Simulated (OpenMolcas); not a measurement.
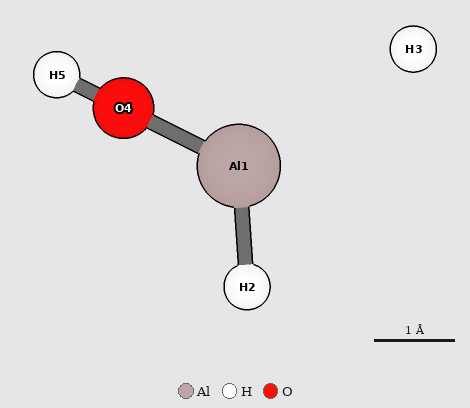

Figure 1. The structure as given in the input (ball-and-stick view, seen on its broad side; atoms are numbered from 1 in the order of the input). Sticks mark near contacts.

AlH3O: single-point calculation

- system: AlH3O (AlH2(OH))
- method: PBE/STO-3G, UKS (OpenMolcas 26.06)

A bond length was changed on purpose from its optimised value.

## What the program printed
```
--- Start Module: gateway ---

                                              &GATEWAY

                       available to each process: 1.9 GB of memory, 1 thread

 Basis Set     1 Label: AL.STO-3G
 Basis set is read from library:.
 basistype.tbl is not found

 Basis Set     2 Label: H.STO-3G
 Basis set is read from library:.
 basistype.tbl is not found

 Basis Set     3 Label: O.STO-3G
 Basis set is read from library:.
 basistype.tbl is not found

 Basis Set     4 Label: H.STO-3G
 Basis set is read from library:.
 basistype.tbl is not found

++    Symmetry information:
      ---------------------

                    Character Table for C1

                             E
                    a        1  x, y, xy, Rz, z, xz, Ry, yz, Rx, I
--

++    Basis set information:
      ----------------------

      Basis set label: AL.STO-3G.........

      Electronic valence basis set:
      ------------------
      Associated Effective Charge  13.000000 au
      Associated Actual Charge     13.000000 au
      Nuclear Model: Point charge

      Shell  nPrim  nBasis  Cartesian Spherical Contaminant
         s       9       3        X
         p       6       2        X

      Basis set label: H.STO-3G.........

      Electronic valence basis set:
      ------------------
      Associated Effective Charge   1.000000 au
      Associated Actual Charge      1.000000 au
      Nuclear Model: Point charge

      Shell  nPrim  nBasis  Cartesian Spherical Contaminant
         s       3       1        X

      Basis set label: O.STO-3G.........

      Electronic valence basis set:
      ------------------
      Associated Effective Charge   8.000000 au
      Associated Actual Charge      8.000000 au
      Nuclear Model: Point charge

      Shell  nPrim  nBasis  Cartesian Spherical Contaminant
         s       6       2        X
         p       3       1        X

      Basis set label: H.STO-3G.........

      Electronic valence basis set:
      ------------------
      Associated Effective Charge   1.000000 au
      Associated Actual Charge      1.000000 au
      Nuclear Model: Point charge

      Shell  nPrim  nBasis  Cartesian Spherical Contaminant
         s       3       1        X
--

++    Molecular structure info:
      -------------------------

                    ************************************************
                    **** Cartesian Coordinates / bohr, angstrom ****
                    ************************************************

     Center  Label                x              y              z                     x              y              z
        1      AL1              1.580508      -1.015367       0.080572              0.836369      -0.537309       0.042637
        2      H2               4.466517      -1.079410      -0.131285              2.363579      -0.571199      -0.069473
        3      H3              -0.908996       3.342944      -0.589236             -0.481020       1.769010      -0.311810
        4      O4               0.017289      -3.606465       0.715388              0.009149      -1.908459       0.378567
        5      H5              -0.887568      -5.113143       1.072811             -0.469681      -2.705759       0.567707

                    ***************************************
                    *    InterNuclear Distances / bohr    *
                    ***************************************

               1 AL1           2 H2            3 H3            4 O4            5 H5
    1 AL1      0.000000
    2 H2       2.894483        0.000000
    3 H3       5.063709        6.975892        0.000000
    4 O4       3.091995        5.186376        7.131223        0.000000
    5 H5       4.885459        6.810807        8.617905        1.793488        0.000000

                    *******************************************
                    *    InterNuclear Distances / angstrom    *
                    *******************************************

               1 AL1           2 H2            3 H3            4 O4            5 H5
    1 AL1      0.000000
    2 H2       1.531694        0.000000
    3 H3       2.679600        3.691483        0.000000
    4 O4       1.636213        2.744512        3.773680        0.000000
    5 H5       2.585274        3.604124        4.560399        0.949073        0.000000
--

            Nuclear Potential Energy             50.88591513 au

--- Stop Module: gateway /rc=_RC_ALL_IS_WELL_ ---

--- Start Module: seward ---

                                              &SEWARD

                       available to each process: 1.9 GB of memory, 1 thread

               SEWARD will generate:
                  Multipole Moment integrals up to order  2
                  Kinetic Energy integrals
                  Nuclear Attraction integrals (point charge)
                  One-Electron Hamiltonian integrals
                  Velocity integrals
                  Orbital angular momentum around (  0.9916  -1.9120   0.3037 )
                  Velocity quadrupole around (  0.9916  -1.9120   0.3037 )
                  Two-Electron Repulsion integrals

                   Integrals are discarded if absolute value <: 1.00E-14
                   Integral cutoff threshold is set to       <: 1.00E-16

            Nuclear Potential Energy             50.88591513 au

      Basis set specifications :
      Symmetry species         a
      Basis functions           17

--- Stop Module: seward /rc=_RC_ALL_IS_WELL_ ---

--- Start Module: scf ---

                                                &SCF

                       available to each process: 1.9 GB of memory, 1 thread

++    Input section:
      --------------

      Header of the integral files:

      Cartesian coordinates in angstrom:
      -----------------------------------------------------
      No.  Label        X            Y            Z
      -----------------------------------------------------
       1   AL1        0.83636900  -0.53730900   0.04263700
       2   H2         2.36357900  -0.57119900  -0.06947300
       3   H3        -0.48102000   1.76901000  -0.31181000
       4   O4         0.00914900  -1.90845900   0.37856700
       5   H5        -0.46968100  -2.70575900   0.56770700
      -----------------------------------------------------
      Nuclear repulsion energy =   50.88591513
--

++    Orbital specifications:
      -----------------------

      Symmetry species               1
                                     a
      Frozen orbitals                0
      Occupied orbitals alpha       12
      Occupied orbitals beta        12
      Secondary orbitals alpha       5
      Secondary orbitals beta        5
      Deleted orbitals               0
      Total number of orbitals      17
      Number of basis functions     17
--

      Molecular charge                           0.000

      Numerical integration parameters
      --------------------------------
      Radial quadrature type:                         MHL
      Size of radial grid:                            99
      Lebedev angular grid:                           41
      Angular grid pruned with the crowding factor:  1.00E+10
                                 and fading factor:  1.00E+01
      Screening threshold for integral computation:   1.00E-11
      Radial quadrature accuracy:                     1.00E-25
      Maximum batch size:                             128
      AO values are stored on disk
      The same grid will be used for all iterations.

      DFT functional specifications
      -----------------------------
      Using Libxc version: 6.2.2
      Please cite the following reference:
      S. Lehtola, C. Steigemann, M. J.T. Oliveira, and M. A.L. Marques.,  SoftwareX 7, 1–5 (2018) doi:10.1016/j.softx.2017.11.002

      * Perdew, Burke & Ernzerhof
        - J. P. Perdew, K. Burke, and M. Ernzerhof.,  Phys. Rev. Lett. 77, 3865 (1996) doi:10.1103/PhysRevLett.77.3865
        - J. P. Perdew, K. Burke, and M. Ernzerhof.,  Phys. Rev. Lett. 78, 1396 (1997) doi:10.1103/PhysRevLett.78.1396
      * Perdew, Burke & Ernzerhof
        - J. P. Perdew, K. Burke, and M. Ernzerhof.,  Phys. Rev. Lett. 77, 3865 (1996) doi:10.1103/PhysRevLett.77.3865
        - J. P. Perdew, K. Burke, and M. Ernzerhof.,  Phys. Rev. Lett. 78, 1396 (1997) doi:10.1103/PhysRevLett.78.1396

++    Optimization specifications:
      ----------------------------

      SCF Algorithm: Conventional USCF
      D(i)-D(i-1) density differences are used
      Number of density matrices in core                 5
      Maximum number of NDDO SCF iterations            400
      Maximum number of HF SCF iterations              400
      Threshold for SCF energy change             1.00E-10
      Threshold for density matrix                1.00E-07
      Threshold for Fock matrix                   1.00E-07
      Threshold for linear dependence             1.00E-09
      Threshold at which DIIS is turned on        1.50E-01
      Maximum depth in the DIIS procedure                5
      Maximum depth in the BFGS Hessian update          30
      Threshold at which QNR/C2DIIS is turned on  7.50E-02
      Threshold for Norm(delta) (QNR/C2DIIS)      1.00E-05
      All orbitals punched on: UHFORB
--

      Input vectors read from INPORB
      Orbital file label: *Guess orbitals
      Start orbitals are scrambled in order to introduce symmetry breaking

++ Convergence information
                               UHF PBE        iterations: Energy and convergence statistics

Iter     Tot. PBE        One-elec.       Two-elec.     Energy      Max Dij or  Max Fij      DNorm      TNorm      AccCon     Time
         Energy          Energy          Energy        Change      Delta Norm                                                in Sec.
   1  -314.534008616  -568.311299979   202.891376232   0.00E+00    6.13E-01*   1.62E-01*    7.13E+00   7.14E+01   None         0.
   2  -312.151533450  -565.017765942   201.980317361   2.38E+00*   9.03E-01*   3.18E-01*    7.41E+00   7.18E+01   EDIIS        0.
   3  -313.142605550  -571.438197369   207.409676689  -9.91E-01*   3.34E-01*   1.44E-01*    5.65E+00   7.28E+01   EDIIS        0.
   4  -314.705980284  -574.469745345   208.877849930  -1.56E+00*   7.81E-01*   9.73E-02*    3.32E+00   7.27E+01   EDIIS        0.
   5  -313.331933089  -560.960039141   196.742190922   1.37E+00*   2.39E-01*   8.73E-02*    3.58E+00   7.08E+01   EDIIS        0.
   6  -314.951158260  -566.672218045   200.835144654  -1.62E+00*   4.21E-01*   3.47E-02*    2.09E+00   7.12E+01   EDIIS        0.
   7  -314.982297613  -571.411127201   205.542914457  -3.11E-02*   3.16E-02*   2.55E-02*    1.44E+00   7.21E+01   EDIIS        0.
   8  -315.056672207  -569.196573457   203.253986119  -7.44E-02*   4.21E-02*   5.81E-03*    3.76E-01   7.17E+01   c2DIIS       0.
   9  -315.056911988  -569.167565273   203.224738154  -2.40E-04*   1.99E-01*   1.35E-02*    1.43E-01   7.17E+01   QNRc2DIIS    0.
  10  -315.053542326  -569.647953813   203.708496356   3.37E-03*   1.44E-01*   2.66E-02*    3.12E-01   7.18E+01   QNRc2DIIS    0.
  11  -315.057488458  -569.193252322   203.249848733  -3.95E-03*   2.87E-01*   9.42E-03*    2.32E-01   7.17E+01   QNRc2DIIS    0.
  12  -315.047700062  -570.096810892   204.163195699   9.79E-03*   2.47E-01*   5.59E-02*    4.55E-01   7.19E+01   QNRc2DIIS    0.
  13  -315.057776530  -569.269562909   203.325871249  -1.01E-02*   1.93E-02*   3.14E-03*    3.95E-01   7.17E+01   QNRc2DIIS    0.
  14  -315.057834804  -569.308880099   203.365130165  -5.83E-05*   2.74E-03*   3.86E-04*    3.06E-02   7.17E+01   QNRc2DIIS    0.
  15  -315.057836006  -569.312421129   203.368669992  -1.20E-06*   8.09E-04*   1.13E-04*    4.27E-03   7.17E+01   QNRc2DIIS    0.
  16  -315.057836090  -569.311464080   203.367712859  -8.40E-08*   1.58E-04*   1.61E-05*    1.49E-03   7.17E+01   QNRc2DIIS    0.
  17  -315.057836093  -569.311769628   203.368018403  -2.99E-09*   4.38E-05*   4.82E-06*    2.83E-04   7.17E+01   QNRc2DIIS    0.
  18  -315.057836094  -569.311756191   203.368004966  -3.05E-10*   2.27E-05*   4.09E-06*    6.93E-05   7.17E+01   QNRc2DIIS    0.
  19  -315.057836094  -569.311757609   203.368006384  -1.51E-10*   2.30E-05*   4.08E-06*    3.58E-05   7.17E+01   QNRc2DIIS    0.
  20  -315.057836094  -569.311758513   203.368007288  -1.49E-10*   7.77E-05*   4.07E-06*    3.63E-05   7.17E+01   QNRc2DIIS    0.
  21  -315.057836094  -569.311747651   203.367996426  -4.98E-10*   4.04E-05*   4.99E-06*    1.23E-04   7.17E+01   QNRc2DIIS    0.
  22  -315.057836095  -569.311749508   203.367998282  -2.65E-10*   4.24E-05*   4.96E-06*    6.36E-05   7.17E+01   QNRc2DIIS    0.
  23  -315.057836095  -569.311751013   203.367999788  -2.79E-10*   4.55E-03*   4.95E-06*    6.68E-05   7.17E+01   QNRc2DIIS    0.
  24  -315.057836080  -569.311715644   203.367964434   1.50E-08*   1.14E-05*   1.25E-07*    7.16E-03   7.17E+01   QNRc2DIIS    0.
  25  -315.057836080  -569.311713095   203.367961884  -5.68E-14    3.68E-07    3.18E-08     1.81E-05   7.17E+01   QNRc2DIIS    0.

       Convergence after  25 Iterations
--

 *****************************************************************************************************************************
 *                                             SCF/KS-DFT Program, Final results                                             *
 *                                                       Final Results                                                       *
 *****************************************************************************************************************************

::    Total KS-DFT energy                            -315.0578360799
      One-electron energy                            -569.3117130945
      Two-electron energy                             203.3679618837
      Nuclear repulsion energy                         50.8859151309
      Kinetic energy (interpolated)                   310.3841544141
      Virial theorem                                    1.0150577328
      Total spin, S(S+1)                               -0.0000000000
      Total spin, S                                    -0.0000000000
      Max non-diagonal density matrix element           0.0000002011
      Max non-diagonal Fock matrix element              0.0000000021

      All orbitals with orbital energies smaller than  E(LUMO)+0.5 are printed

++    Molecular orbitals:
      -------------------

      Title: UKS-DFT orbitals (alpha)

      Molecular orbitals for symmetry species 1: a

          Orbital            1         2         3         4         5         6         7         8         9        10
          Energy          -54.7380  -18.4110   -3.7300   -2.2785   -2.2738   -2.2714   -0.7928   -0.3893   -0.2308   -0.1146
          Occ. No.          1.0000    1.0000    1.0000    1.0000    1.0000    1.0000    1.0000    1.0000    1.0000    1.0000

          Orbital           11        12        13        14        15        16        17
          Energy           -0.1099   -0.0369    0.0638    0.1503    0.2699    0.4099    0.5186
          Occ. No.          1.0000    1.0000    0.0000    0.0000    0.0000    0.0000    0.0000

--

      All orbitals with orbital energies smaller than  E(LUMO)+0.5 are printed

++    Molecular orbitals:
      -------------------

      Title: UKS-DFT orbitals (beta)

      Molecular orbitals for symmetry species 1: a

          Orbital            1         2         3         4         5         6         7         8         9        10
          Energy          -54.7380  -18.4110   -3.7300   -2.2785   -2.2738   -2.2714   -0.7928   -0.3893   -0.2308   -0.1146
          Occ. No.          1.0000    1.0000    1.0000    1.0000    1.0000    1.0000    1.0000    1.0000    1.0000    1.0000

          Orbital           11        12        13        14        15        16        17
          Energy           -0.1099   -0.0369    0.0638    0.1503    0.2699    0.4099    0.5186
          Occ. No.          1.0000    1.0000    0.0000    0.0000    0.0000    0.0000    0.0000

--

++    Molecular charges:
      ------------------

      Mulliken charges per centre and basis function type
      ---------------------------------------------------

                            AL1                     H2                      H3                      O4                      H5
                     alpha        beta       alpha        beta       alpha        beta       alpha        beta       alpha        beta
      1s           2.5636      2.5636      0.6034      0.6034      0.6306      0.6306      1.8544      1.8544      0.3892      0.3892
      2px          1.2567      1.2567      0.0000      0.0000      0.0000      0.0000      0.8446      0.8446      0.0000      0.0000
      2pz          1.1263      1.1263      0.0000      0.0000      0.0000      0.0000      0.8638      0.8638      0.0000      0.0000
      2py          1.1975      1.1975      0.0000      0.0000      0.0000      0.0000      0.6699      0.6699      0.0000      0.0000
      Total        6.1441      6.1441      0.6034      0.6034      0.6306      0.6306      4.2327      4.2327      0.3892      0.3892
      Total             12.2881                  1.2068                  1.2613                  8.4654                  0.7784

      Charge            0.7119                 -0.2068                 -0.2613                 -0.4654                  0.2216

      Total electronic charge=   24.000000

      Total            charge=   -0.000000
--

++    Molecular orbitals:
      -------------------

      Title: Natural orbitals

      Molecular orbitals for symmetry species 1: a

          Orbital            1         2         3         4         5         6         7         8         9        10
          Energy          -54.7380  -18.4110   -3.7300   -2.2785   -2.2738   -2.2714   -0.7928   -0.3851   -0.1796   -0.1147
          Occ. No.          2.0000    2.0000    2.0000    2.0000    2.0000    2.0000    2.0000    2.0000    2.0000    2.0000

          Orbital           11        12        13        14        15        16        17
          Energy           -0.1614   -0.0406    0.0651    0.3440    0.1503    0.3433    0.5098
          Occ. No.          2.0000    2.0000    0.0000    0.0000    0.0000    0.0000    0.0000

--

++    Molecular properties:
      ---------------------

      Charge (e):
                      =   -0.0000
      Dipole Moment (debye):
      Origin of the operator (angstrom)=    0.5247   -1.0118    0.1607
                   X=  1.5158E-01               Y= -3.0489E+00               Z=  5.8358E-01           Total=  3.1080E+00
      Quadrupole Moment (debye*angstrom):
      Origin of the operator (angstrom)=    0.5247   -1.0118    0.1607
                  XX= -1.8253E+01              XY=  4.0644E+00              XZ= -4.6307E-01              YY= -2.1575E+01
                  YZ=  1.2039E+00              ZZ= -1.4193E+01
      In traceless form (debye*angstrom)
                  XX= -3.6918E-01              XY=  6.0966E+00              XZ= -6.9461E-01              YY= -5.3520E+00
                  YZ=  1.8058E+00              ZZ=  5.7212E+00
--

--- Stop Module: scf /rc=_RC_ALL_IS_WELL_ ---
--- Module scf spent 8 seconds ---

.##################.
.# Happy landing! #.
.##################.

    Timing: Wall=9.44 User=7.32 System=2.11
```

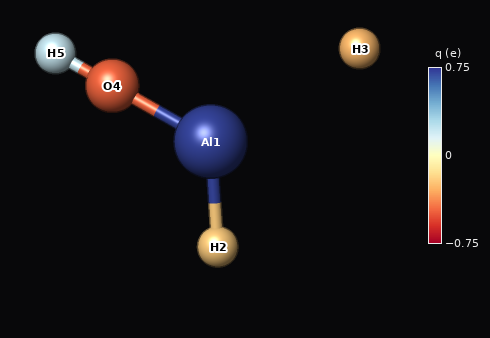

Figure 2. Mulliken charges, as the colour of each atom (ball-and-stick view, seen at a tilt; atoms are numbered from 1 in the order of the input). By element: Al +0.71, H −0.26 to +0.22 and O −0.47 e.

This output came from the following input.

## The input
```
&GATEWAY
 BASLIB=$CurrDir
 COORD
 5
 angstrom
 Al       0.836369      -0.537309       0.042637
 H        2.363579      -0.571199      -0.069473
 H       -0.481020       1.769010      -0.311810
 O        0.009149      -1.908459       0.378567
 H       -0.469681      -2.705759       0.567707
 BASIS=STO-3G
 GROUP=NoSym

&SEWARD
 GRIDINPUT
 Grid=UltraFine
 End of Grid

&SCF
 UHF
 KSDFT=PBE
 THRESHOLDS=1e-10 1e-07 1e-07 1e-05
 SCRAMBLE=0.25
 PRORBITALS=1 1
```

Launch command:
```bash
export MOLCAS_MEM=1860
pymolcas test.input > test.log
```

## Key numbers

| quantity | value |
| --- | --- |
| outcome | converged |
| total energy | −315.057836 hartree |
| basis functions | 17 |
| HOMO | −1.00 eV |
| LUMO | 1.74 eV |
| dipole moment | 3.11 debye |
| hardware | 1 thread of Arm Neoverse V1, 24 GiB of memory available, shared host |
| wall time | 9.9 s |
| peak memory | 0.37 GiB |
